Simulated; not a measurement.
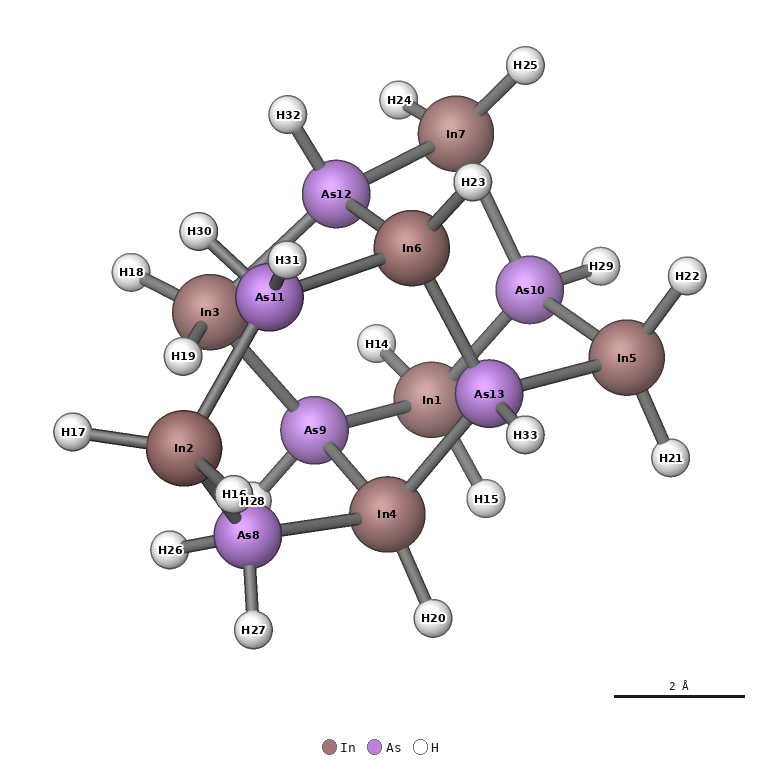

*The structure (ball-and-stick view, seen at a tilt; atoms are numbered from 1 in the order of the input). Sticks mark near contacts.*

Bond lengths as drawn: As–H 1.53 to 1.54 Å, As–In 2.63 to 2.77 Å and H–In 1.75 to 1.77 Å.

# In7As6H20 (charge −1): single-point calculation

In7As6H20 (In7As6 zinc blende off sphere), charge −1, computed with RKS PBE0-D4/def2-SVP.

The geometry comes from this level: PBE-D4/def2-SVP.

The program's output:
```
Functional definition: PBE0
  name "PBE0"
  cite "Adamo & Barone, J. Chem. Phys. 110, 6158 (1999) doi:10.1063/1.478522"
  cite "Perdew, Burke & Ernzerhof, Phys. Rev. Lett. 77, 3865 (1996) doi:10.1103/PhysRevLett.77.3865"
  parent pbe
  parameter a = 0.25
  parameter kappa = 0.804
  parameter beta = 0.06672455060314922
  exchange = (1 - a)*pbe_x(kappa = kappa, mu = beta*pi^2/3) + a*exact_x
  correlation = pbe_c(beta = beta)
these checks for a lower state are left out or cut short: starts
3482 factors; integrals over basis functions are off by at most 3.6e-1 eV
mean field evaluation 1: about -401508.4923 eV, gradient 1.5e1 eV
mean field evaluation 2: about -401509.0181 eV, gradient 5.4e-1 eV
mean field evaluation 4: about -401509.0346 eV, gradient 2.2e-3 eV
mean field -401509.03455747 eV, -14755.1848673886 hartree, gradient 2.3e-5 eV, S^2 0.000000; 0 other end points of the search recorded, 0 dependent functions left out
reference -401509.03464772 eV, -14755.1848707054 hartree; 183, 183 occupied and 291, 291 virtual orbitals, 3482 factors
Total energy: -401510.96357194 eV, -14755.2557573630 hartree
Checks for a lower state left out: starts
```

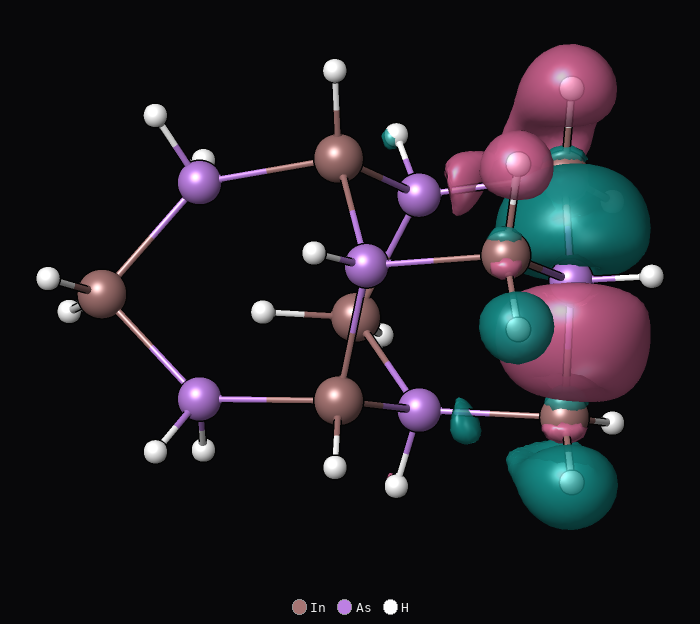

*The HOMO at ±0.08 Å⁻³ᐟ² (teal and pink are the two phases), seen at a tilt.*

By Hirshfeld shares it lies mainly on As10 (40 %), In1 (15 %) and In7 (15 %). Its energy is −4.03 eV.

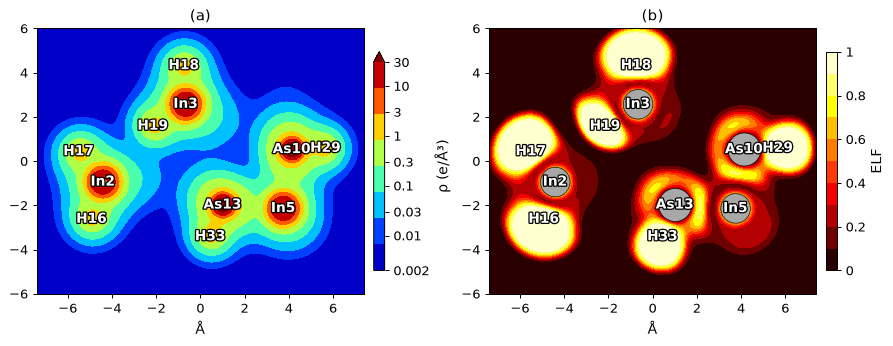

*(a) total electron density; (b) electron localisation function on the plane of atoms As10, In5 and As13. Grey discs, where drawn, cover atomic cores.*

The section cuts through In, As and H sites. As–H (1.54 Å): ρ is about 1.1 e/Å³ halfway, with its minimum of 0.95 e/Å³ about 0.9 Å from As; the ELF climbs to about 1 towards the hydrogen, as it does in any bond to H. In–H (1.75 Å): ρ at the midpoint is about 1.1 e/Å³, with its minimum of 0.65 e/Å³ about 1.1 Å from In; the ELF climbs to about 1 towards the hydrogen.

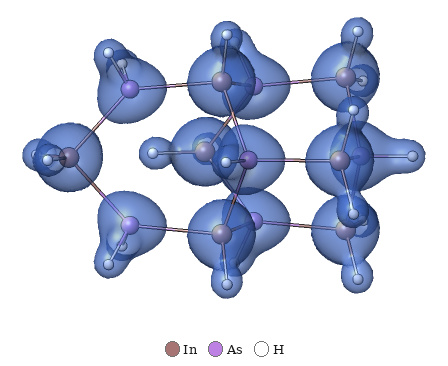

*Isosurface of the electron density at 0.5 e/Å³ (blue), seen face on.*

At this value the surface falls into 13 separate pieces. It is pinched off along the In–As (2.63 Å), In–As (2.69 Å) and In–As (2.73 Å) contacts. On the grid the lowest density along these lines, outside the cores, is 0.41 e/Å³ (In–As, 2.63 Å), 0.98 e/Å³ (As–H, 1.53 Å), 0.36 e/Å³ (In–As, 2.69 Å) and 0.32 e/Å³ (In–As, 2.73 Å).

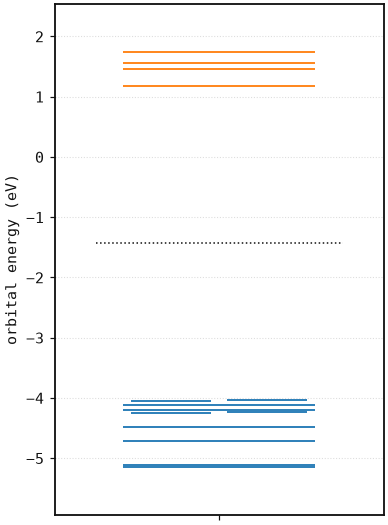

*Orbital energies near the frontier; the dotted line parts filled from empty levels, and levels within 0.02 eV of each other stand side by side.*

Highest filled −4.03 eV, lowest empty 1.18 eV, 5.21 eV apart.

The run was set up as follows.

The input:
```yaml
crystal:
  periodic: [false, false, false]
  atoms:
    - {symbol: In, position_ang: [0.885752, -4.080906, 0.781273]}
    - {symbol: In, position_ang: [-3.080054, 3.079607, -2.363537]}
    - {symbol: In, position_ang: [0.552299, -0.551406, -2.539425]}
    - {symbol: In, position_ang: [-2.242507, -0.956270, 0.595403]}
    - {symbol: In, position_ang: [0.700717, -0.702478, 3.911407]}
    - {symbol: In, position_ang: [0.954423, 2.243772, 0.596903]}
    - {symbol: In, position_ang: [4.079737, -0.885634, 0.782247]}
    - {symbol: As, position_ang: [-3.432119, 0.575763, -1.376592]}
    - {symbol: As, position_ang: [-0.497605, -2.339218, -0.809487]}
    - {symbol: As, position_ang: [2.155034, -2.156083, 2.169392]}
    - {symbol: As, position_ang: [-0.576131, 3.432247, -1.376697]}
    - {symbol: As, position_ang: [2.338158, 0.499107, -0.807635]}
    - {symbol: As, position_ang: [-0.678828, 0.677835, 1.993340]}
    - {symbol: H, position_ang: [2.013645, -4.937565, -0.250114]}
    - {symbol: H, position_ang: [-0.316428, -4.883706, 1.774541]}
    - {symbol: H, position_ang: [-4.124938, 4.125992, -1.423500]}
    - {symbol: H, position_ang: [-3.009571, 3.009755, -4.105742]}
    - {symbol: H, position_ang: [1.335313, -1.331006, -3.895282]}
    - {symbol: H, position_ang: [-0.688572, 0.690461, -2.762321]}
    - {symbol: H, position_ang: [-3.583913, -1.654823, 1.475544]}
    - {symbol: H, position_ang: [-0.465536, -1.719742, 4.734480]}
    - {symbol: H, position_ang: [1.718021, 0.463046, 4.735473]}
    - {symbol: H, position_ang: [1.652811, 3.585539, 1.476619]}
    - {symbol: H, position_ang: [4.936691, -2.011539, -0.251090]}
    - {symbol: H, position_ang: [4.882956, 0.316303, 1.775539]}
    - {symbol: H, position_ang: [-3.487804, -0.334784, -2.602699]}
    - {symbol: H, position_ang: [-4.937331, 0.496426, -1.081745]}
    - {symbol: H, position_ang: [-1.461517, -3.176559, -1.660718]}
    - {symbol: H, position_ang: [2.997579, -2.996660, 3.139166]}
    - {symbol: H, position_ang: [0.334545, 3.485802, -2.602825]}
    - {symbol: H, position_ang: [-0.495553, 4.937739, -1.083572]}
    - {symbol: H, position_ang: [3.177299, 1.462750, -1.657384]}
    - {symbol: H, position_ang: [-1.636574, 1.636204, 2.709048]}
basis:
  gaussian: {orbitals: def2-SVP, fitting: {mean_field: def2-universal-jkfit}, initial_orbitals: start.molden}
total_charge: -1
hamiltonian: {xc: pbe0, dispersion: d4}
scf: {omitted_lower_state_checks: [starts]}
output: {orbitals: {seedname: orbitals}}
```

Launch command:
```bash
dft run in.yaml --threads 2 --pin off --events-out ev --progress --plain --max-ram 22528MiB --backend cuda --devices 0, --max-vram 18GiB
```

Results in brief:

- outcome: converged
- total energy: −401510.9636 eV
- mean-field energy: −401509.0346 eV
- dispersion energy: −1.9289 eV
- SCF solution under orbital rotations: stable
- HOMO: −4.03 eV
- LUMO: 1.18 eV
- hardware: 2 CPU threads and a GPU, shared host
- wall time: 3.4 s (CPU time 4.8 s)
- peak memory: 1.1 GiB

Hardware used: one NVIDIA H100 GPU, with 2 threads of AMD EPYC 7R13. The machine and GPU were shared, and the program was a development build.
